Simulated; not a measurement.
Single-point calculation, with input and output: Sb$_{2}$Au

The run: single-point calculation of Sb$_{2}$Au (Fm-3m, 3 atoms in the cell). Method and program: DFT PBEsol, scalar-relativistic, plane waves, PAW, no spin polarisation.

The structure derives from an entry of the Crystallography Open Database. Figures and captions count atoms from 1; the log counts them from 0 in places.

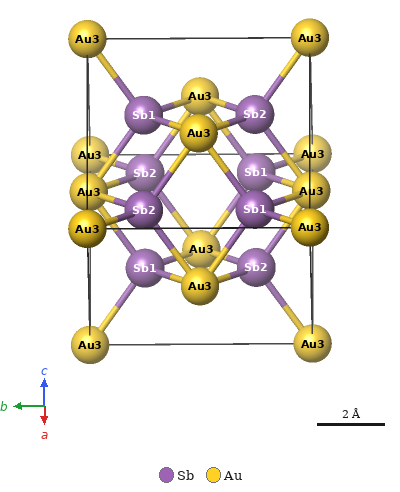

**Figure 1.** The structure (ball-and-stick view of the cell 4 times as large as that of the calculation, set on its symmetry axes, seen at an oblique angle; atoms are numbered from 1 in the order of the input). Near neighbours in the crystal (not all of them lie inside the picture): Sb has 4 Au at 2.88 Å; Au has 8 Sb at 2.88 Å.

Input:
```yaml
crystal:
  lattice:
    - [0.0, 3.328, 3.328]
    - [3.328, 0.0, 3.328]
    - [3.328, 3.328, 0.0]
  atoms:
    - { symbol: Sb, position: [0.25, 0.25, 0.25] }
    - { symbol: Sb, position: [0.75, 0.75, 0.75] }
    - { symbol: Au, position: [0.0, 0.0, 0.0] }
basis:
  ecutwfc: 420
  fft_grid_basis: typed
kpoints:
  mp_grid: { grid: [10, 10, 10] }
hamiltonian:
  xc: pbesol
  pseudopotentials: { kind: paw }
scf:
  occupations: { method: gaussian, width: 0.05 }
output:
  forces: true
  stress: true
  eigenvalues: true
  bader: true
  write_density: true
  volumetric_format: npy
```

Run on 1 thread of Arm Neoverse N1, 98 GiB of memory available, shared host.

Run as:
```bash
dft run input.yaml --threads 1 --pin off --max-ram 2560MiB --backend cpu --events-out ev --progress --plain --runs-dir out
```

What the program printed:
```
Engine: dft, aarch64-unknown-linux-gnu
Pseudopotentials: kind: paw
Pseudopotential: Sb, paw, valence charge 15, recommended cutoff 420 eV (normal), Sb.paw
Pseudopotential: Au, paw, valence charge 19, recommended cutoff 420 eV (normal), Au.paw
Functional definition: PBEsol
  exchange = pbesol_x
  correlation = pbesol_c
Crystal: 3 atoms, lattice volume = 73.719 Å³
Basis set: ecut = 420 eV, 1459 PW (Γ), exchange–correlation on 64×64×64 points (8 copies of the dense FFT grid, shifted against one another)
Bands: 30, of which v1, the nominal top of the filled ones, is band 25 counted from 1 (24 counted from 0)
Symmetry: 48 space group operations
Space group: Fm-3m (ITA 225), of the structure as read, at distance tolerance 4.2e-5 Å
k-points: 47 of 1000
Non-local potential: Sb, projectors of the file, l = 0: 2, l = 1: 2, l = 2: 2, l = 3: 2
Non-local potential: Au, projectors of the file, l = 0: 3, l = 1: 2, l = 2: 2, l = 3: 1
PAW form: soft (Blöchl's): semilocal exchange-correlation on the pseudo side does not see the compensation charge
PAW frozen core: Sb, regenerated for the run's functional, and the local potential with it (the file was generated under x = pbe(κ = 0.804, μ = 0.2195149727645171), c = pbe(β = 0.06672455060314922))
PAW frozen core: Au, regenerated for the run's functional, and the local potential with it (the file was generated under x = pbe(κ = 0.804, μ = 0.2195149727645171), c = pbe(β = 0.06672455060314922))
PAW one-centre angular grid: Sb, 590 points (default); XC on 64 Gauss nodes
PAW one-centre angular grid: Au, 590 points (default); XC on 64 Gauss nodes
Initial density: superposition of atomic densities (neutral atoms: chi_scale 0, normalization atom), corrected by the library's trained network
Initial wavefunctions: pseudopotential atomic-orbital guess
Functional: x = pbesol(κ = 0.804, μ = 0.12345679012345678), c = pbesol(β = 0.046)
SCF iter   1: F=—  HF=-25823.025919 eV  |F-HF|=—  |Δ(HF+E_count)|=         —  Δρ=5.59e-3  dr2=2.65e-2  ethr=1.77e-3  ⟨swp⟩=6.9  Hψ=6176  notcnv=0
preconditioner: auto → LDOS  [metal: Δε(μ)=0.039 eV  Ē_g=8.918 eV  σ=0.050 eV  W_gap=0.41  n_scr=14 (ndim 8)  ℏωp=19.8 eV  f_vac=0.038  D(μ)=2.18/eV (n_scr^D=14)  β→1.0]
SCF iter   2: F=—  HF=-25823.021345 eV  |F-HF|=—  |Δ(HF+E_count)|=   4.57e-3  Δρ=1.97e-3  dr2=2.02e-3  ethr=5.41e-5  ⟨swp⟩=2.1  Hψ=2522  notcnv=0  defer=52
SCF iter   3: F=—  HF=-25823.020572 eV  |F-HF|=—  |Δ(HF+E_count)|=   7.73e-4  Δρ=7.18e-4  dr2=3.61e-4  ethr=4.12e-6  ⟨swp⟩=2.0  Hψ=2500  notcnv=0  defer=52
SCF iter   4: F=—  HF=-25823.020476 eV  |F-HF|=—  |Δ(HF+E_count)|=   9.63e-5  Δρ=1.78e-4  dr2=2.84e-5  ethr=7.37e-7  ⟨swp⟩=3.0  Hψ=2701  notcnv=0  defer=52
SCF iter   5: F=—  HF=-25823.020466 eV  |F-HF|=—  |Δ(HF+E_count)|=   9.88e-6  Δρ=2.91e-5  dr2=5.66e-7  ethr=5.80e-8  ⟨swp⟩=2.0  Hψ=1685  notcnv=0  defer=52
SCF iter   6: F=-25823.020466 eV  HF=-25823.020466 eV  |F-HF|=1.52e-8  |Δ(HF+E_count)|=   1.15e-7  Δρ=5.04e-6  dr2=2.38e-8  ethr=2.04e-10  ⟨swp⟩=8.7  Hψ=7081  notcnv=0
SCF 1 converged in 6 iterations: F = -25823.020466 eV  dr2 = 2.38e-8
  greatest PAW one-centre occupation: 1.001 electrons in one spin orbital (limit 2), on the Au atom at site 2 (counted from 0), in its partial waves of l = 0
```

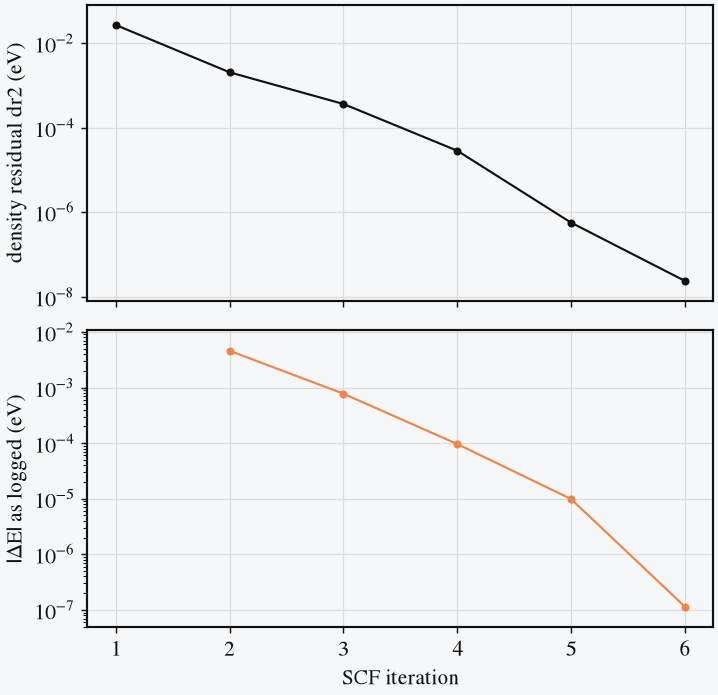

**Figure 2.** Convergence of the self-consistent field: density residual dr2 and size of the energy change against the SCF iteration. The residual falls at every step.

```
SCF converged after 6 iterations
Free energy (F): -25823.020466 eV
Harris-Foulkes:  -25823.020466 eV  (|F-HF|=1.52e-8)
Internal energy: -25823.017964 eV  (E = F + TS)
E sigma→0 (E₀):  -25823.019215 eV
Entropy (-TS):   -0.002502 eV (-0.834 meV/atom)
Fermi energy:    13.538915 eV
--- Per-component energies (eV) ---
  E_band       = -609.689976
  E_kinetic    = 1021.817856
  E_local      = -5465.685839  (includes V_loc(G=0)·N_el)
  E_nonlocal   = 802.841621
  E_hartree    = 2424.577727
  E_xc         = -503.856700
  E_vxc        = -470.757567  (∫ρ·V_xc dr)
  E_paw        = -18562.214297  (= ΣΔE_a)
  E_vpaw       = -1347.060794  (= ΣTr[D̂ρ^β])
  E_aug_tail   = 0.001359  (compensation charges beyond the density's cutoff)
  E_ewald      = -5541.472885
  E_core_change = 0.973193  (= ΣΔE_core)
  E_smearing   = -0.002502  (= −TS)
  E_closure    = 0.000000  (closes the sum)
  Σ components = -25823.020466   (vs F -25823.020466, Δ=0.00e0)
--- Forces (eV/Å), atoms counted from 1 ---
  atom   1  Sb    -0.00000000     0.00000000     0.00000000
  atom   2  Sb    -0.00000000     0.00000000     0.00000000
  atom   3  Au    -0.00000000     0.00000000     0.00000000
  max |Σ_I F_I| component: 7.40e-17 eV/Å
--- Stress (GPa, compression-positive) ---
        4.969845      -0.000000      -0.000000
        0.000000       4.969845      -0.000000
        0.000000       0.000000       4.969845
  P = ⅓ Tr σ = 4.9698 GPa (49.698 kbar)
--- Band table (eV; the first three rows and the last of 47) ---
  k-point 0: bands = ["-93.2951", "-44.6812", "-44.6812", "-44.6812", "-16.0569", "-16.0569", "-16.0167", "-16.0167", "-16.0167", "-15.9712", "-15.9712", "-15.9712", "-15.9286", "-15.9286", "0.4915", "6.7255", "6.8809", "6.8809", "6.8809", "8.1844", "8.1844", "13.2671", "13.2671", "13.2671", "14.0801", "14.0801", "14.0801", "15.0920", "16.1053", "16.1053"]
  k-point 1: bands = ["-93.2951", "-44.6813", "-44.6812", "-44.6812", "-16.0537", "-16.0537", "-16.0159", "-16.0155", "-16.0155", "-15.9722", "-15.9722", "-15.9720", "-15.9317", "-15.9317", "0.5918", "5.9202", "6.9205", "6.9205", "7.7112", "8.1697", "8.1697", "12.2049", "12.9484", "12.9484", "13.8418", "14.1366", "14.1366", "15.6398", "16.3496", "16.3496"]
  k-point 2: bands = ["-93.2951", "-44.6813", "-44.6812", "-44.6812", "-16.0446", "-16.0446", "-16.0135", "-16.0122", "-16.0122", "-15.9753", "-15.9753", "-15.9748", "-15.9409", "-15.9409", "0.8869", "5.1036", "7.0242", "7.0242", "8.1419", "8.1419", "8.4864", "10.8535", "12.3574", "12.3574", "13.4214", "14.0702", "14.0702", "15.8896", "17.0421", "17.0421"]
  k-point 46: bands = ["-93.2951", "-44.6814", "-44.6813", "-44.6813", "-16.0344", "-16.0222", "-16.0129", "-16.0028", "-15.9927", "-15.9926", "-15.9846", "-15.9766", "-15.9644", "-15.9504", "3.1211", "3.4444", "6.2192", "7.2072", "7.8797", "8.0269", "8.2340", "8.3157", "9.4619", "12.0292", "13.8587", "15.3118", "16.8295", "17.6683", "17.9617", "20.9676"]
--- Bader charges: 3 sites ---
  site symbol  charge [e]  shift [e]
     0     Sb      0.3598     0.0000
     1     Sb      0.3598     0.0000
     2     Au     -0.7195     0.0000
  estimated error of the sums over rays = 2.4e-4 e
```

Results in brief:

```json
{"quantity": "outcome", "value": "converged"}
{"quantity": "space group (tolerance 0.01 Å)", "value": "Fm-3m (225)"}
{"quantity": "electrons treated", "value": "49"}
{"quantity": "free energy", "value": "−25823.0205 eV"}
{"quantity": "Fermi energy", "value": "13.539 eV"}
{"quantity": "gap on the k-point mesh", "value": "none (metallic)"}
{"quantity": "pressure", "value": "4.97 GPa"}
{"quantity": "largest force (length of the vector)", "value": "under 0.001 eV/Å"}
{"quantity": "wall time", "value": "29 s"}
{"quantity": "peak memory", "value": "0.37 GiB"}
```

Spin–orbit coupling is left out, which matters for Au.
